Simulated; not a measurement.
**TiPd(100) (Pm-3m bulk, 9 atomic planes (those closer than 0.6 Å count as one), 12 Å, Ti-terminated, slab composition Ti5Pd4): images, spectra and barriers**

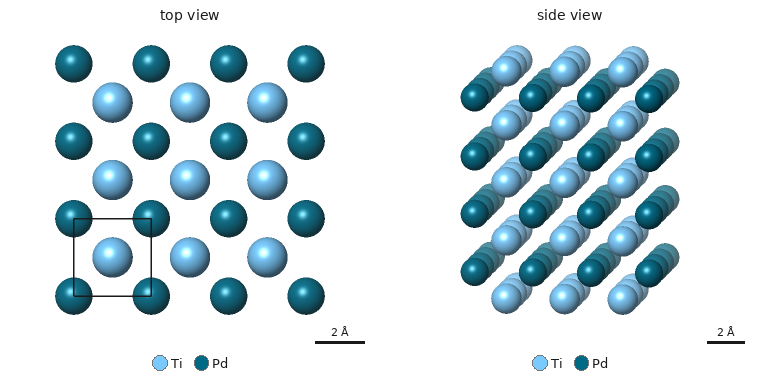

The relaxed structure from above and from the side.

Computed with DFT PBE, scalar-relativistic, plane waves, PAW. Cutoff 420 eV, 16 × 16 k-points, Gaussian smearing 0.1 eV, dipole correction. The slab is a cut without reconstruction beyond its cell, at the source's lattice constants, with its lower half held fixed and the rest relaxed. No spin polarisation. The run couldn't confirm all of its levels under its output density. The run warns that the functional's potential is rough in the thin density of the vacuum, where the tip is; weak contrasts and barriers may feel it.

Model: Tersoff–Hamann, s-wave tip, no tip–sample forces. Bias windows are sharp sums over the levels of the k mesh.

The calculation's input:

```yaml
crystal:
  lattice:
    - [3.18, 0.0, 0.0]
    - [0.0, 3.18, 0.0]
    - [0.0, 0.0, 30.72]
  atoms:
    - { symbol: Ti, position: [0.5, 0.5, 0.29296875] }
    - { symbol: Pd, position: [0.0, 0.0, 0.34472656] }
    - { symbol: Ti, position: [0.5, 0.5, 0.39648438] }
    - { symbol: Pd, position: [0.0, 0.0, 0.44824219] }
    - { symbol: Ti, position: [0.5, 0.5, 0.4998389011] }
    - { symbol: Pd, position: [0.0, 0.0, 0.5503728127] }
    - { symbol: Ti, position: [0.5, 0.5, 0.6015424646] }
    - { symbol: Pd, position: [0.0, 0.0, 0.6554399526] }
    - { symbol: Ti, position: [0.5, 0.5, 0.6978031011] }
basis:
  ecutwfc: 420
  fft_grid_basis: typed
kpoints:
  mp_grid: { grid: [16, 16, 1] }
hamiltonian:
  xc: pbe
scf:
  occupations: { method: gaussian, width: 0.1 }
output:
  forces: true
  eigenvalues: true
  band_densities:
    - { e_range: [-2.0, -1.0] }
    - { e_range: [-1.0, -0.5] }
    - { e_range: [-0.5, -0.25] }
    - { e_range: [-0.25, 0.0] }
    - { e_range: [0.0, 0.25] }
    - { e_range: [0.25, 0.5] }
    - { e_range: [0.5, 1.0] }
    - { e_range: [1.0, 1.5] }
  band_residual_tolerance: 1.0e-05
  write_potential: true
  elf: true
  write_density: true
  volumetric_format: npy
efield:
  axis: 3
  dipole_correction: true
  ramp_width: 0.04
checkpoint:
  read: start.run
  write: ck
  compress: false
  write_wavefunctions: false
  write_every: 100000
```

Run with:

```sh
dft run input.yaml --threads 2 --pin off --max-ram 4423MiB --backend cpu --events-out ev --progress --plain --runs-dir out
```

This last single point, started from the relaxation's saved density, took 3 min on 2 threads of Arm Neoverse V1, with other jobs on the host, peak memory 1.4 GiB.

Part 1: One image

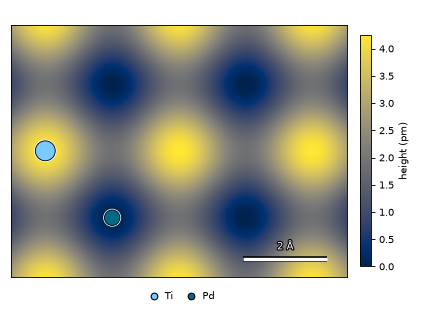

Constant-current image at a set point of 6.3 × 10⁻⁴ e/Å³ of this surface, sample bias −1.00 V. The atoms seen from above are drawn over one corner (deeper ones smaller).

**What lies under the maxima and minima of this image?**

The brightest spots lie over the top Ti atoms; the darkest points are over the Pd atoms 1.3 Å below the top plane. The corrugation is 4 pm at a mean tip height of 3.5 Å. So weak a contrast (4 pm) depends on the k-mesh and on the tip.

Part 2: Approach curves

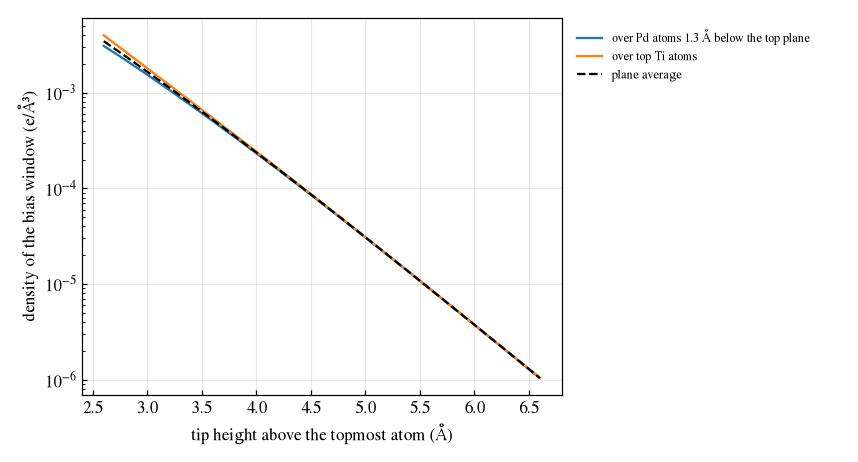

Approach curves over this surface at a sample bias of −1.00 V.

**How fast does the current decay, and what apparent barrier height does that imply?**

Near 4 Å the plane average falls as exp(−1.99 z/Å), a factor of 7.3 per ångström, which gives an apparent barrier of 3.8 eV (0.952 eV Å² times the slope squared). The vacuum level lies 3.94 eV above zero bias. The curve is still bending at 4 Å, since the potential hasn't yet risen to the vacuum level: further out the slope reaches 2.13 per Å, an apparent barrier of 4.3 eV. That far value is above 3.94 eV. At 4 Å the 0.25 eV of states nearest the highest filled state carry 66 % of the density.

Part 3: Barrier map

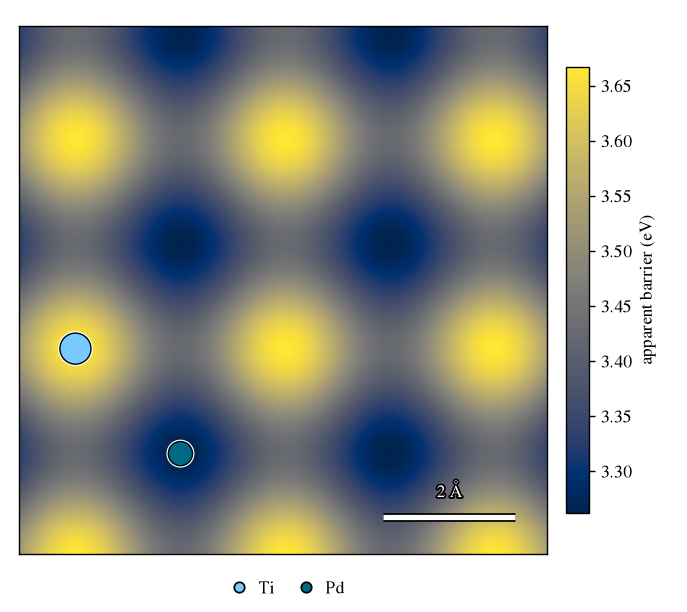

Map of the apparent barrier height, 0.952 eV Å² × (d ln I/dz)², 3.8 Å above this surface at −0.25 V; lighter colours are higher.

**Where is the apparent barrier highest and lowest, and over what range?**

It is highest, 3.7 eV, over the top Ti atoms, and lowest, 3.3 eV, over the Pd atoms 1.3 Å below the top plane. The vacuum level lies 3.94 eV above zero bias.

Part 4: Bias series

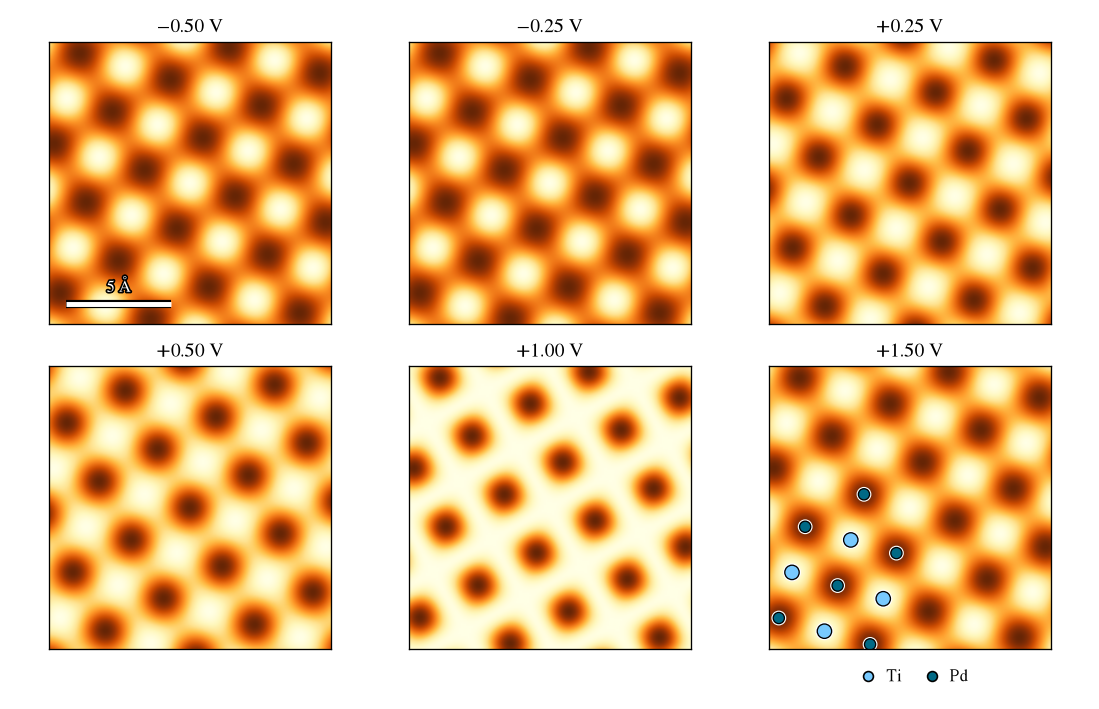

Constant-height images of this surface at 6 sample biases, each on its own colour scale; the last has the atoms seen from above drawn over one corner (deeper ones smaller).

**How do the images change with bias?**

```csv
bias,height (Å),bright/dark,brightest over
−0.50 V,3.5,1.1,top Ti atoms
−0.25 V,3.5,1.1,top Ti atoms
+0.25 V,3.5,1.6,Pd atoms 1.3 Å below the top plane
+0.50 V,3.5,1.2,Pd atoms 1.3 Å below the top plane
+1.00 V,3.5,1.1,top Ti atoms
+1.50 V,3.5,1.3,top Ti atoms
```

The slab has states at the Fermi level, so this model gives a current down to small biases. Its work function (top face) is 3.94 eV.

The weakest contrasts here depend on the k mesh and on the tip.
